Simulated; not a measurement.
# Thermal expansion of CaS

Oldhamite (CaS) in the cubic space group Fm3̄m; a = 5.564 Å. Computed with LDA phonons from the program in the quasi-harmonic approximation.

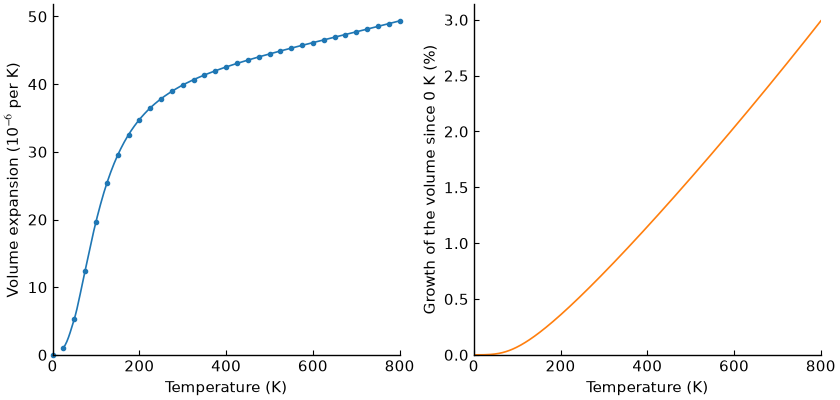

At 300 K the volume grows by 39.9 × 10⁻⁶ per kelvin, which is 13.3 × 10⁻⁶ for a length. From 0 to 800 K the volume grows by 2.99 % in all. These are quasi-harmonic values: phonons at several volumes, no other anharmonic effects.

Cost of the run (DFPT phonons, LDA, CaS, 2 atoms, k-mesh 8×8×8, cutoff 420 eV, q-mesh 4×4×4): 57 s of wall time on 4 threads of Arm Neoverse V2, shared host.
